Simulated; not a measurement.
# Predicting a coupling of Fe2O3 (Hematite) from a short series in U

One exchange coupling of Fe2O3 (Hematite) was computed for several values of U. Fit a simple law to all rows but one, and predict the row left out.

Program: an electronic-structure code. Level of theory: PBEsol with U = 4.5 eV on Fe d; plane-wave spin-polarised DFT, collinear, default PAW files, exchange couplings from one run's states. Results are calculated unless marked as measured.

In doubt: warnings of the run leave room for a lower electronic state (in some of the runs), so energies may not be the lowest and differences between runs may mislead.

### Step 1. The starting structure

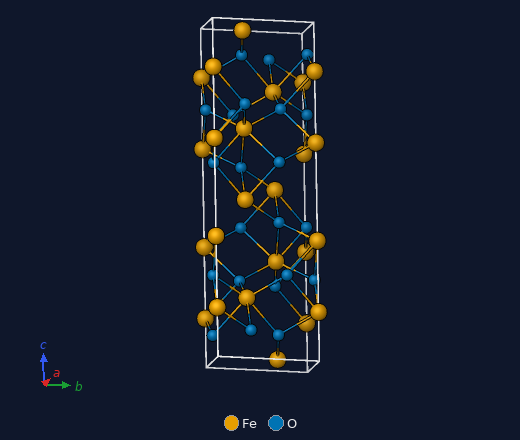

The cell as given, slightly off an axis (iron orange, oxygen blue). This picture shows the conventional cell, with its axes. Some periodic images of atoms are drawn too.

### Step 2. The reference run

input.yaml reads:

```yaml
crystal:
  lattice:
    - [2.519, 1.4543453281, 4.5906666667]
    - [-2.519, 1.4543453281, 4.5906666667]
    - [0.0, -2.9086906562, 4.5906666667]
  atoms:
    - { symbol: Fe, position: [0.3553, 0.3553, 0.3553], spin: 3.8 }
    - { symbol: Fe, position: [0.1447, 0.1447, 0.1447], spin: 3.8 }
    - { symbol: Fe, position: [0.6447, 0.6447, 0.6447], spin: -3.8 }
    - { symbol: Fe, position: [0.8553, 0.8553, 0.8553], spin: -3.8 }
    - { symbol: O, position: [0.5559, 0.9441, 0.25] }
    - { symbol: O, position: [0.25, 0.5559, 0.9441] }
    - { symbol: O, position: [0.9441, 0.25, 0.5559] }
    - { symbol: O, position: [0.4441, 0.0559, 0.75] }
    - { symbol: O, position: [0.75, 0.4441, 0.0559] }
    - { symbol: O, position: [0.0559, 0.75, 0.4441] }
magnetization:
  spin_polarized: true
kpoints:
  mp_grid: { grid: [6, 6, 6] }
  band_path:
    path:
      - [0.0, 0.0, 0.0]
      - [0.5, 0.5, 0.5]
      - [0.7664231373, 0.2335768627, 0.5]
      - [0.5, -0.2335768627, 0.2335768627]
      - [0.5, 0.0, 0.0]
      - [0.0, 0.0, 0.0]
      - [0.3667884314, -0.3667884314, 0.0]
    npoints: 11
hamiltonian:
  xc: pbesol
  hubbard:
    sites: [{ species: Fe, l: d, u_eff: 4.5, starting_ns: occupation_matrices }]
    projectors: ortho-atomic
scf:
  occupations: { method: fermi_dirac, width: 0.1 }
  lower_state_search: "off"
output:
  write_bands: true
  eigenstates:
    nscf_kmesh: { grid: [6, 6, 6] }
    top_band: c75
    exchange_couplings: { magnetic: [{ species: Fe }] }
checkpoint:
  read: ground.run
```

Launch:

```bash
$ dft run input.yaml --threads 4 --pin off --max-ram 15360MiB --backend cpu --events-out ev --progress --plain --runs-dir out
```

Numbers of over 12 decimals in the logs are rounded to 6 here.

The log of the run:

```text
[...]
k-point 1 ↑: bands = [... 46 lower, 9.9029, 10.0845, 10.3040, 10.6552, 12.6848, 12.9546, 13.0468, 13.2666, ... 16 higher]
  k-point 2 ↑: bands = [... 46 lower, 9.6226, 9.8303, 10.3083, 10.6822, 12.7464, 12.8642, 13.0439, 13.2328, ... 16 higher]
  k-point 31 ↓: bands = [... 46 lower, 9.6207, 9.6207, 10.8102, 10.8102, 12.8006, 12.8006, 13.0040, 13.0653, ... 16 higher]
Occupation matrices written to <dir>
[key lines of the parts left out:]
SCF converged after 15 iterations
Magnetization: 0.0000 μB (50.0000 up, 50.0000 down)
Free energy (F): -21149.474841 eV
Fermi energy:    11.723428 eV
```

Run time: 15 min. Hardware: 4 threads of Arm Neoverse V1, shared host; peak memory 1.8 GiB.

The state is antiferromagnetic, the couplings are taken by the formula for constrained moments, and E = −Σ J_ij e_i·e_j over ordered pairs of unit vectors. The series follows the Fe–Fe pairs at 3.36 Å that are the strongest in this run. The other runs read the same saved state with another U_eff and converge it again.

### Step 3. The series

| U (eV) | J (meV) | mean-field temperature (K) | largest moment (μB) | cheapest rotation on the mesh | gap |
| --- | --- | --- | --- | --- | --- |
| 0 | -44.49 | 2019 | 3.30 | negative | open |
| 2.7 | ? | ? | ? | ? | ? |
| 4.5 | -22.34 | 1154 | 3.82 | negative | open |
| 6.3 | -16.78 | 924 | 3.89 | negative | open |

The cheapest rotation is the lowest energy of a small turn of the moments; a negative one marks a state that is not the lowest by its couplings. Wanted: J at U = 2.7 eV.

### Step 4. The fit

As a first guess: antiferromagnetic exchange by virtual hops, direct or through an anion, goes as t²/(U + Δ) in its simplest form, with a hopping t and an offset Δ that U does not change. Then 1/|J| is a straight line in U: 1/|J| = a + b U.

| x = U | y = 1/\|J\| | x − x̄ | y − ȳ | fit |
| --- | --- | --- | --- | --- |
| 0 | 0.02248 | -3.6 | -0.0198 | 0.02172 |
| 4.5 | 0.04476 | 0.900 | 0.00248 | 0.04742 |
| 6.3 | 0.05959 | 2.70 | 0.0173 | 0.05770 |

With x̄ = 3.6 and ȳ = 0.04228, least squares gives b = Σ(x − x̄)(y − ȳ)/Σ(x − x̄)² = 0.005711 and a = ȳ − b x̄ = 0.02172. At x = 2.7 the line gives y = 0.03714, so J = -26.9 meV.

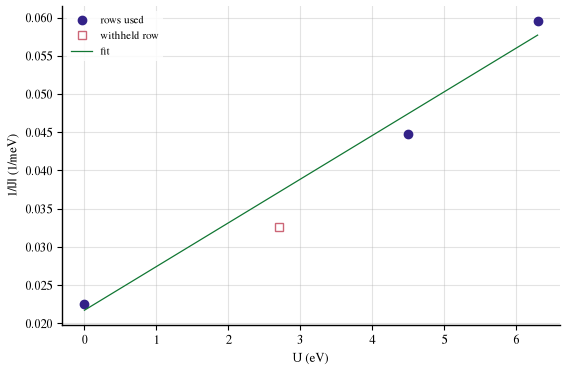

The straight-line fit, with the withheld run beside it.

### Step 5. Summary of results

```
J predicted by the fit                     : -26.9 meV
J of the withheld run                      : -30.6 meV
mean-field temperature of the withheld run : 1467 K
largest moment of the withheld run         : 3.72 μB
its cheapest rotation and gap              : negative, open
```

What this shows: The fit predicts -26.9 meV, and the withheld run gave -30.6 meV: a miss of 12 %. The line holds the rows used within 6 % of J. No offset Δ is read from this fit. In 4 of the 4 runs the program gave no Tyablikov temperature (state not lowest). In every row the state is not the lowest by its own couplings, so another order may lie lower. Where the cheapest rotation is negative the state is not the lowest by its own couplings, or nearly so, and the mean-field temperature can be that of another order; the fit is made on J alone.

**Limits.** Temperatures are mean-field values for classical spins, which lie above the model's own transition. Against total energies, these couplings put the other orders at 23 meV («antiferro q=(0,0,1/2) +−+−+−−+», self-consistent 24), 23 meV («antiferro q=(1/2,1/2,1/2) +−+−−++−», self-consistent 26), 16 meV («antiferro +−−+», self-consistent 41) and 180 meV («ferro ++++», self-consistent 205) a magnetic atom above «antiferro ++−−» (free energies at a smearing of 0.1 eV; pairs out to 8.0 Å, the last 1 Å of which moves the sums by up to 2.7 meV; q in fractions of the reciprocal vectors of the smallest cell). The cell is a database entry; whether it is the phase that this substance takes at low temperature was not checked, so the results belong to this structure alone. The program's own search for lower states was off in the run that this rests on.

[Logs and program files are shortened in this print: banners, set-up blocks, solver, clock and traceback lines can be left out without a mark of their own.]

[Logs are printed without paths, hosts, clocks, repeated set-up lines and the standing remarks that a program may print on its own settings, such as how far it seeks lower states.]

[Hosts, paths, dates, database ids (printed as entryN), source tags and the programs' standing remarks are cut or masked in the printed files.]

[Where a cell is said to come from a database of computed structures, the database is the Materials Project.]
